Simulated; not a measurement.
**Single-point calculation, with input and output: Tl₂Pd**

Tl₂Pd (C2/c, 6 atoms in the cell), computed with DFT PBE, scalar-relativistic, plane waves, PAW, no spin polarisation.

The structure derives from a Materials Project entry. Figures and captions count atoms from 1; the log counts them from 0 in places.

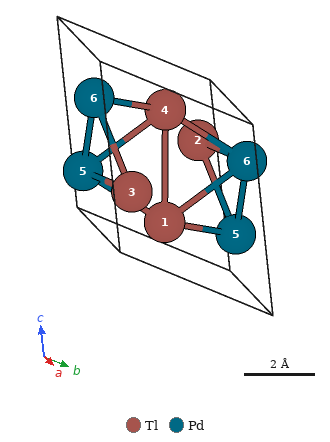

The structure as given in the input (ball-and-stick view of the cell of the calculation, seen slightly off an axis; atoms are numbered from 1 in the order of the input). An atom can appear more than once, as a periodic image.

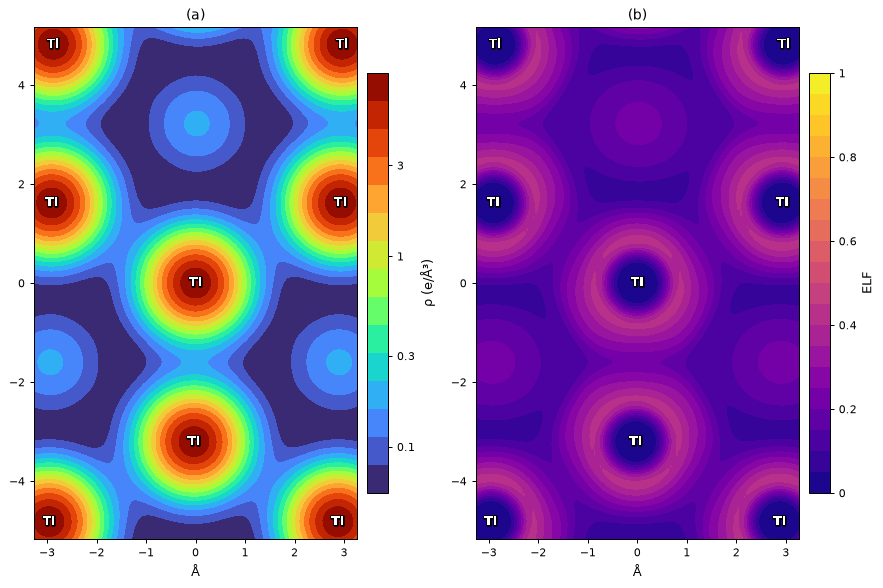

(a) valence electron density; (b) ELF on the (11̄0) plane of the conventional cell. Tl–Tl (3.20 Å): ρ is about 0.17 e/Å³ halfway; the ELF is about 0.20 at the midpoint (no shared electron pair). Tl–Tl (3.33 Å): ρ is about 0.14 e/Å³ halfway; the ELF is about 0.15 at the midpoint; no shared electron pair. Away from the nuclei the density in this plane falls to 0.06 e/Å³ at its lowest. The fields are those of the smooth PAW valence density.

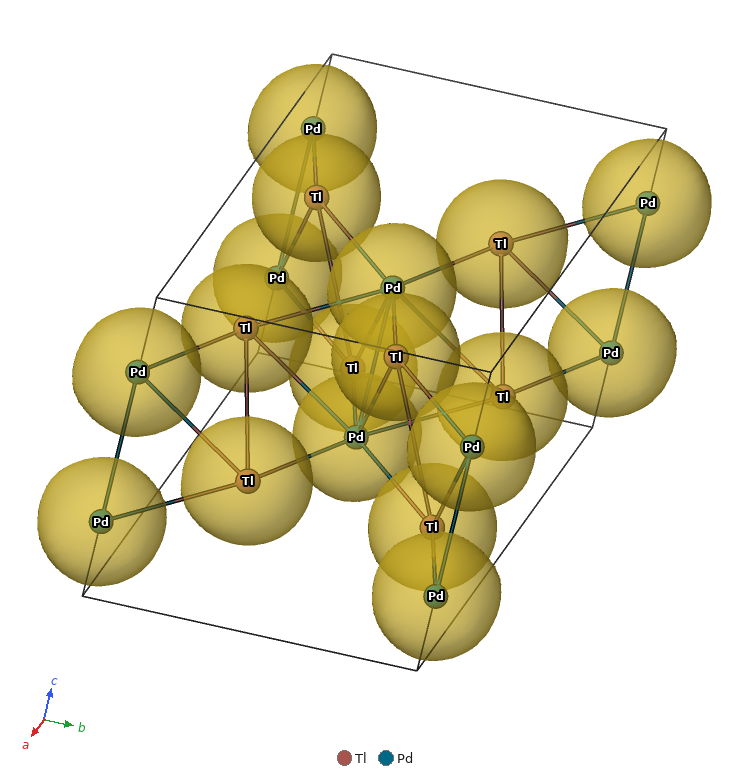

Isosurface of the valence charge density (pseudo) at 0.3 e/Å³ (yellow), seen at an oblique angle. Sticks mark near contacts. The outline is the cell set on symmetry axes. At this value the density breaks into separate islands; it holds about 85 % of the electrons treated as valence (semicore included). It is pinched off along the Pd–Pd (2.92 Å), Tl–Pd (2.92 Å), Tl–Tl (3.20 Å) and Tl–Tl (3.33 Å) contacts. On the grid the lowest density along these lines, outside the cores, is 0.23 e/Å³ (Pd–Pd, 2.92 Å), 0.25 e/Å³ (Tl–Pd, 2.92 Å), 0.17 e/Å³ (Tl–Tl, 3.20 Å) and 0.14 e/Å³ (Tl–Tl, 3.33 Å).

The input that produced these results follows, with the program's output.

## Input
```yaml
crystal:
  lattice:
    - [-4.4585380171, -3.4101788958, 0.0]
    - [4.4585380171, -3.4101788958, 0.0]
    - [0.6952412783, 3.4101788958, 4.4606298157]
  atoms:
    - { symbol: Tl, position: [0.33426969, 0.49999193, 0.16643853] }
    - { symbol: Tl, position: [0.1664466, 0.83216884, 0.66643853] }
    - { symbol: Tl, position: [0.8335534, 0.16783116, 0.33356147] }
    - { symbol: Tl, position: [0.66573031, 0.50000807, 0.83356147] }
    - { symbol: Pd, position: [0.25080372, 0.00080372, 0.25] }
    - { symbol: Pd, position: [0.74919628, 0.99919628, 0.75] }
basis:
  ecutwfc: 420
  fft_grid_basis: typed
kpoints:
  mp_grid: { grid: [8, 8, 8] }
hamiltonian:
  xc: pbe
  pseudopotentials: { kind: paw }
scf:
  occupations: { method: gaussian, width: 0.05 }
output:
  forces: true
  stress: true
  eigenvalues: true
  bader: true
  write_density: true
  volumetric_format: npy
  elf: true
```

Run as:
```bash
dft run input.yaml --threads 2 --pin off --max-ram 4096MiB --backend cpu --events-out ev --progress --plain --runs-dir out
```

## Log
```
Engine: dft, aarch64-unknown-linux-gnu
Pseudopotentials: kind: paw
Pseudopotential: Tl, paw, valence charge 13, recommended cutoff 420 eV (normal), Tl.paw
Pseudopotential: Pd, paw, valence charge 18, recommended cutoff 420 eV (normal), Pd.paw
Functional definition: PBE
  parameter kappa = 0.804
  parameter beta = 0.06672455060314922
  exchange = pbe_x(kappa = kappa, mu = beta*pi^2/3)
  correlation = pbe_c(beta = beta)
Crystal: 6 atoms, lattice volume = 135.643 Å³
Basis set: ecut = 420 eV, 2669 PW (Γ), exchange–correlation on 80×80×80 points (8 copies of the dense FFT grid, shifted against one another)
Bands: 53, of which v1, the nominal top of the filled ones, is band 44 counted from 1 (43 counted from 0)
Symmetry: 4 space group operations
Space group: C2/c (ITA 15), of the structure as read, at distance tolerance 5.1e-5 Å
k-points: 150 of 512
Non-local potential: Tl, projectors of the file, l = 0: 2, l = 1: 2, l = 2: 2, l = 3: 1
Non-local potential: Pd, projectors of the file, l = 0: 2, l = 1: 2, l = 2: 2, l = 3: 1
PAW form: soft (Blöchl's): semilocal exchange-correlation on the pseudo side does not see the compensation charge
PAW one-centre angular grid: Tl, 590 points (default); XC on 64 Gauss nodes
PAW one-centre angular grid: Pd, 590 points (default); XC on 64 Gauss nodes
Initial density: superposition of atomic densities (neutral atoms: chi_scale 0, normalization atom), corrected by the library's trained network
Initial wavefunctions: pseudopotential atomic-orbital guess
Functional: x = pbe(κ = 0.804, μ = 0.2195149727645171), c = pbe(β = 0.06672455060314922)
SCF iter   1: F=—  HF=-59723.087425 eV  |F-HF|=—  |Δ(HF+E_count)|=         —  Δρ=3.16e-3  dr2=1.61e-2  ethr=1.77e-3  ⟨swp⟩=6.1  Hψ=28436  notcnv=0  defer=49
preconditioner: auto → Kerker (q_TF=auto, 2.538 Å⁻¹)  [metal: Δε(μ)=0.041 eV  Ē_g=11.518 eV  σ=0.050 eV  W_gap=0.39  n_scr=42 (ndim 8)  ℏωp=27.1 eV  f_vac=0.000  D(μ)=1.59/eV (n_scr^D=12)]
SCF iter   2: F=—  HF=-59723.088099 eV  |F-HF|=—  |Δ(HF+E_count)|=   6.75e-4  Δρ=1.40e-3  dr2=3.30e-3  ethr=1.83e-5  ⟨swp⟩=2.2  Hψ=14321  notcnv=0  defer=243
SCF iter   3: F=—  HF=-59723.087947 eV  |F-HF|=—  |Δ(HF+E_count)|=   1.53e-4  Δρ=4.21e-4  dr2=3.98e-4  ethr=3.75e-6  ⟨swp⟩=2.1  Hψ=9048  notcnv=0  defer=243
SCF iter   4: F=—  HF=-59723.087906 eV  |F-HF|=—  |Δ(HF+E_count)|=   4.06e-5  Δρ=1.09e-4  dr2=2.07e-5  ethr=4.53e-7  ⟨swp⟩=2.0  Hψ=8960  notcnv=0  defer=243
SCF iter   5: F=—  HF=-59723.087905 eV  |F-HF|=—  |Δ(HF+E_count)|=   5.60e-7  Δρ=3.68e-5  dr2=2.62e-6  ethr=2.35e-8  ⟨swp⟩=2.1  Hψ=12964  notcnv=0  defer=243
SCF iter   6: F=—  HF=-59723.087905 eV  |F-HF|=—  |Δ(HF+E_count)|=   3.56e-7  Δρ=8.57e-6  dr2=1.44e-7  ethr=2.98e-9  ⟨swp⟩=2.0  Hψ=9831  notcnv=0  defer=243
SCF iter   7: F=-59723.087905 eV  HF=-59723.087905 eV  |F-HF|=1.83e-9  |Δ(HF+E_count)|=   6.65e-9  Δρ=2.28e-6  dr2=1.04e-8  ethr=1.14e-10  ⟨swp⟩=8.5  Hψ=29896  notcnv=0
SCF 1 converged in 7 iterations: F = -59723.087905 eV  dr2 = 1.04e-8
  greatest PAW one-centre occupation: 0.999 electrons in one spin orbital (limit 2), on the Pd atom at site 5 (counted from 0), in its partial waves of l = 0
SCF converged after 7 iterations
Free energy (F): -59723.087905 eV
Harris-Foulkes:  -59723.087905 eV  (|F-HF|=1.83e-9)
Internal energy: -59723.085834 eV  (E = F + TS)
E sigma→0 (E₀):  -59723.086870 eV
Entropy (-TS):   -0.002071 eV (-0.345 meV/atom)
Fermi energy:    13.377644 eV
--- Per-component energies (eV) ---
  E_band       = -332.860266
  E_kinetic    = 2372.163917
  E_local      = -8428.700018  (includes V_loc(G=0)·N_el)
  E_nonlocal   = 1704.737758
  E_hartree    = 3387.018198
  E_xc         = -1259.093320
  E_vxc        = -991.106579  (∫ρ·V_xc dr)
  E_paw        = -48166.266271  (= ΣΔE_a)
  E_vpaw       = -1763.987741  (= ΣTr[D̂ρ^β])
  E_aug_tail   = 0.000544  (compensation charges beyond the density's cutoff)
  E_ewald      = -9332.946642
  E_smearing   = -0.002071  (= −TS)
  E_closure    = -0.000000  (closes the sum)
  Σ components = -59723.087905   (vs F -59723.087905, Δ=0.00e0)
--- Forces (eV/Å), atoms counted from 1 ---
  atom   1  Tl    -0.02561618    -0.03143804    -0.02061078
  atom   2  Tl    -0.02561618     0.03143804    -0.02061078
  atom   3  Tl     0.02561618    -0.03143804     0.02061078
  atom   4  Tl     0.02561618     0.03143804     0.02061078
  atom   5  Pd     0.00000000     0.01482332    -0.00000000
  atom   6  Pd    -0.00000000    -0.01482332     0.00000000
  max |Σ_I F_I| component: 6.94e-18 eV/Å
--- Stress (GPa, compression-positive) ---
        2.306720      -0.000000       0.079804
       -0.000000       2.066638      -0.000000
        0.079804      -0.000000       1.607709
  P = ⅓ Tr σ = 1.9937 GPa (19.937 kbar)
--- Band table (eV; the first three rows and the last of 150) ---
  k-point 0: bands = ["-70.8792", "-70.8710", "-36.6785", "-36.6485", "-36.6484", "-36.6378", "-36.6376", "-36.5621", "1.5139", "1.6123", "1.6375", "1.6378", "1.6771", "1.6828", "1.7280", "1.8032", "1.8037", "1.8198", "1.8669", "1.9591", "1.9596", "1.9640", "1.9776", "1.9779", "2.1192", "2.1409", "2.1420", "2.1422", "3.2927", "7.5026", "8.2268", "8.2277", "9.6333", "10.3645", "10.5179", "11.0227", "11.1221", "11.1292", "11.3185", "11.5452", "11.5453", "11.7794", "13.0098", "13.1616", "13.1915", "13.5422", "13.9557", "13.9560", "14.0426", "15.6242", "17.3698", "19.7776", "19.8641"]
  k-point 1: bands = ["-70.8789", "-70.8713", "-36.6741", "-36.6481", "-36.6480", "-36.6382", "-36.6380", "-36.5666", "1.5383", "1.5669", "1.6082", "1.6271", "1.6716", "1.6954", "1.7320", "1.8034", "1.8097", "1.8307", "1.8953", "1.9302", "1.9371", "1.9718", "1.9963", "2.0187", "2.1051", "2.1299", "2.1522", "2.1528", "3.4270", "7.4910", "8.0872", "8.1670", "9.6837", "10.3135", "10.3399", "10.9067", "10.9081", "10.9871", "11.3667", "11.6077", "11.6616", "11.6625", "12.3050", "12.6623", "13.2345", "13.9202", "14.0398", "14.7390", "14.8759", "16.2114", "17.9173", "18.5798", "19.9497"]
  k-point 2: bands = ["-70.8780", "-70.8722", "-36.6617", "-36.6470", "-36.6469", "-36.6394", "-36.6391", "-36.5792", "1.5292", "1.5364", "1.5814", "1.6267", "1.6833", "1.6944", "1.7380", "1.7726", "1.7846", "1.8175", "1.9151", "1.9344", "1.9630", "1.9751", "2.0368", "2.0633", "2.0728", "2.1273", "2.1586", "2.1758", "3.8335", "7.3026", "7.7085", "8.0170", "9.8033", "10.1350", "10.2011", "10.5885", "10.7328", "10.8227", "10.8756", "11.4163", "11.6162", "11.6754", "12.1396", "12.2482", "13.6012", "14.3172", "14.9557", "15.6574", "15.8522", "17.5287", "17.8104", "19.3579", "19.5632"]
  k-point 149: bands = ["-70.8792", "-70.8710", "-36.6787", "-36.6488", "-36.6487", "-36.6378", "-36.6376", "-36.5622", "1.4964", "1.5595", "1.5740", "1.6715", "1.7237", "1.7248", "1.7426", "1.7427", "1.7921", "1.7923", "1.8214", "1.8917", "1.8964", "2.0292", "2.0956", "2.1004", "2.1009", "2.1138", "2.1525", "2.1529", "6.5185", "6.5248", "6.5974", "7.6172", "8.5991", "9.1895", "9.7079", "9.7083", "10.2234", "10.4930", "10.6135", "11.0775", "11.4485", "11.4487", "11.5864", "13.1824", "14.3635", "16.8081", "17.2616", "17.2819", "17.6244", "17.9620", "17.9661", "19.8511", "20.6257"]
--- Bader charges: 6 sites ---
  site symbol  charge [e]  shift [e]
     0     Tl      0.1777     0.0000
     1     Tl      0.1777     0.0000
     2     Tl      0.1777     0.0000
     3     Tl      0.1777     0.0000
     4     Pd     -0.3554     0.0000
     5     Pd     -0.3555     0.0000
  estimated error of the sums over rays = 3.3e-4 e
```

## Results in brief

```csv
quantity,value
outcome,converged
space group (tolerance 0.01 Å),C2/c (15)
electrons treated,88
free energy,−59723.0879 eV
Fermi energy,13.378 eV
gap on the k-point mesh,none (metallic)
pressure,1.99 GPa
largest force (length of the vector),0.045 eV/Å
hardware,"2 threads of Arm Neoverse N1, 98 GiB of memory available, shared host"
wall time,87 s (CPU time 2.9 min)
peak memory,0.89 GiB
```

Spin–orbit coupling is left out, which matters for Tl.
